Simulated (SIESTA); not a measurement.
## Energy of IrB along an even scaling of the cell

System: IrB (2 atoms in the cell).
Method: Kohn-Sham DFT of a periodic cell, PBEsol, PseudoDojo 0.4 standard, converted to PSML, no spin polarisation (SIESTA 5.4.2).

The 7 runs differ only in the geometry, by an even scaling of the cell at fixed fractional positions. The structure derives from a Materials Project entry.

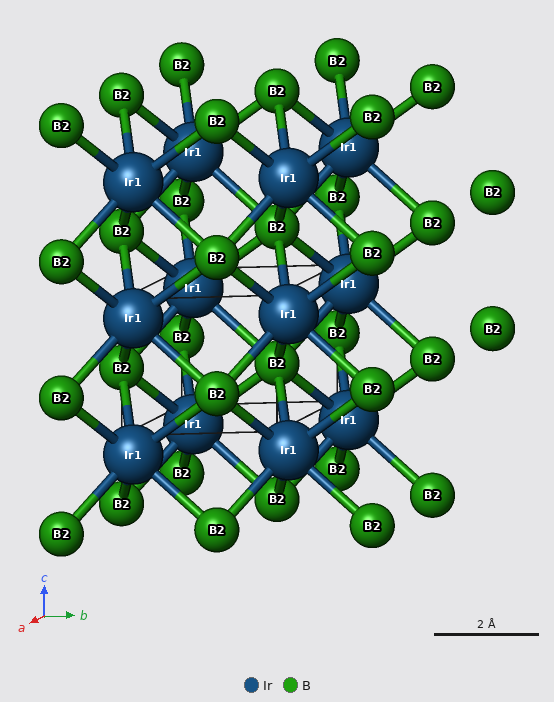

Figure 1. The structure of run 4 (ball-and-stick view of the cell of the calculation, repeated 2 × 2 × 2, seen slightly off an axis; bonded neighbours outside the cell are drawn too; atoms are numbered from 1 in the order of the input).

### Input of run 4
```
SystemName                      BIr
SystemLabel                     BIr
NumberOfSpecies                 2
NumberOfAtoms                   2
%block ChemicalSpeciesLabel
  1  77 Ir
  2   5 B
%endblock ChemicalSpeciesLabel

LatticeConstant                 1.0 Ang
%block LatticeVectors
     3.0421080792     0.0000000000     0.0000000000
    -1.5210540396     2.6345428776     0.0000000000
     0.0000000000     0.0000000000     2.7029723100
%endblock LatticeVectors
AtomicCoordinatesFormat         Fractional
%block AtomicCoordinatesAndAtomicSpecies
     0.6666666667     0.3333333333     0.0000000000  1  Ir
     0.0000000000     0.0000000000     0.5000000000  2  B
%endblock AtomicCoordinatesAndAtomicSpecies

%block kgrid.MonkhorstPack
   10   0   0  0.0
    0  10   0  0.0
    0   0  10  0.0
%endblock kgrid.MonkhorstPack
XC.Functional                   GGA
XC.Authors                      PBEsol
PAO.BasisSize                   DZP
PAO.EnergyShift                 0.003 Ry
Mesh.Cutoff                     800 Ry
OccupationFunction              FD
ElectronicTemperature           0.05 eV
MaxSCFIterations                120
SCF.MustConverge                false
SCF.Mixer.Method                Pulay
SCF.Mixer.Weight                0.25
SCF.Mixer.History               8
SCF.DM.Tolerance                5.0e-05
SCF.H.Tolerance                 1.0e-03 eV
WriteForces                     true
Charge.Mulliken                 end
%block PAO.Basis
  Ir 5
  n=5 0 2
    2.799 0.000
  n=6 0 2
    6.762 0.000
  n=5 1 2
    3.326 0.000
  n=6 1 1
    6.762
  n=5 2 2
    5.613 0.000
%endblock PAO.Basis
```

Command:
```bash
siesta < BIr.fdf > BIr.out 2>&1
```

Run 6 differs from it as follows:
```diff
-     3.0421080792     0.0000000000     0.0000000000
-    -1.5210540396     2.6345428776     0.0000000000
-     0.0000000000     0.0000000000     2.7029723100
+     3.0821404079     0.0000000000     0.0000000000
+    -1.5410702039     2.6692118912     0.0000000000
+     0.0000000000     0.0000000000     2.7385418141
```

### Results, with one run withheld

| run | volume per atom (Å³) | free energy per atom, from the lowest run given (meV) | pressure (GPa) |
| --- | --- | --- | --- |
| 1 | 10.182 | 35.07 | 20.92 |
| 2 | 10.398 | 12.74 | 12.23 |
| 3 | 10.615 | 1.56 | 4.57 |
| 4 | 10.832 | 0.00 | −2.16 |
| 5 | 11.048 | 7.20 | −8.31 |
| 6 | 11.265 | ? | ? |
| 7 | 11.481 | 44.27 | −18.83 |

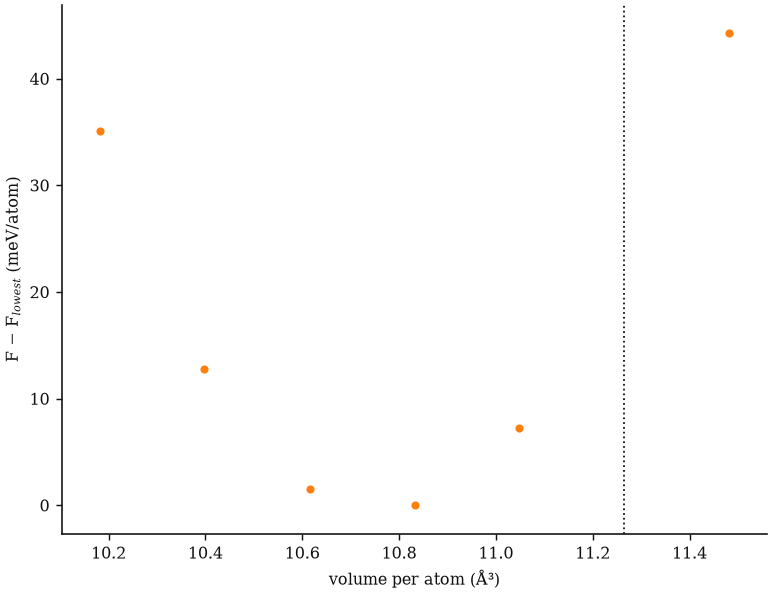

Figure 2. Free energy per atom of the runs given; the dotted line marks run 6.

Estimate the energy of run 6 from the others.

A cubic polynomial in V^(−2/3) (the Birch–Murnaghan form), fitted to the 6 runs given, misses them by at most 0.08 meV per atom. With x = V^(−2/3) − 0.20536 Å⁻², it reads F = −0.51764 + 184.91 x + 5.9897e+05 x² + 9.6564e+05 x³ (meV per atom). At run 6 it gives 22.31 meV per atom, and the run itself gives 22.18. The slope of the fit gives a pressure −dF/dV of −13.81 GPa there, and the run prints −13.76 GPa. The fit has its minimum at 10.758 Å³ per atom, where V d²F/dV² gives 334 GPa. Cell shape and fractional positions are held, so this is the stiffness under even scaling; the relaxed bulk modulus wasn't computed.

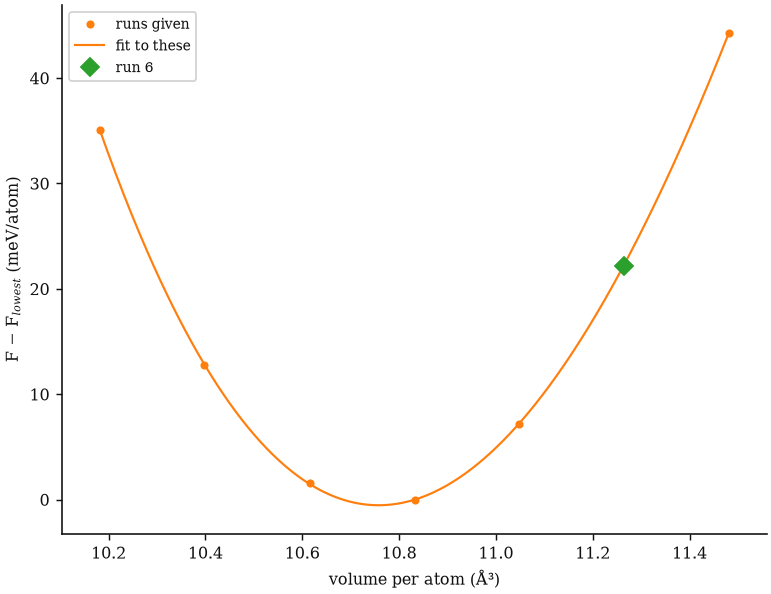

Figure 3. The fit and the withheld run.

### Some lines of the output (run 6)
```
[...]
outcell: Cell volume (Ang**3)        :     22.5297
stepf: Fermi-Dirac step function
siesta: Etot    =     -3201.835854
siesta: FreeEng =     -3201.841569
        iscf     Eharris(eV)        E_KS(eV)     FreeEng(eV)     dDmax    Ef(eV) dHmax(eV)
siesta: E_KS(eV) =            -3209.2415
siesta: E_KS - E_eggbox =     -3209.2415
siesta: Etot    =     -3209.241491
siesta: FreeEng =     -3209.251830
siesta:         Fermi =      -4.202127
siesta: Cell volume =         22.529671 Ang**3
    Orbital volume contribution        =           1.764134 eV
```

Notes on the run: xc_check: WARNING: Pseudopotential generated with GGA PBE functional. Points of doubt noted for this run: mulliken charges of long orbitals; valence orbitals made in semicore potential. Spin–orbit coupling is left out, which matters for Ir. With a small basis of atomic orbitals these values can differ much from converged plane-wave results.

Time and hardware: 7 timed runs behind this (PBEsol single point; inputs of 2 atoms) needed 71 to 94 s of wall time each (median 79 s), on one thread of Arm Neoverse V1. The hosts were shared with other jobs, which can slow a run.
